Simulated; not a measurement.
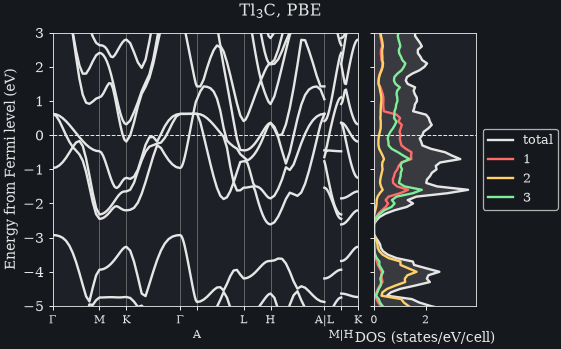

Band structure and density of states. Energies are counted from the Fermi level. The partial curves are projected on Löwdin-orthogonalised atomic shells.

Calculation on Tl₃C, space group P-6m2 (No. 187), 4 atoms in the cell.

Computed with an electronic-structure code: DFT PBE, scalar-relativistic, plane waves, PAW, no spin polarisation, 12×12×6 k mesh, 420 eV cutoff, Gaussian smearing of 0.1 eV.

Q: The numbered curves are projections. Which is which? The candidates: C 2p, Tl 6p, Tl 6s.

A: 1 is C 2p; 2 is Tl 6s; 3 is Tl 6p.

Q: Does this material conduct, going by its bands?

A: A metal: 4 bands cross the Fermi level along this path.

The structure is an invented one, so it need not be a known or stable phase. Spin-orbit coupling is left out, which matters for Tl.

The PBE single point behind this (4 atoms in its input) took 88 s of wall time on one thread of Arm Neoverse V1, with a peak memory of 0.52 GiB. The host was shared, and the program was a development build.
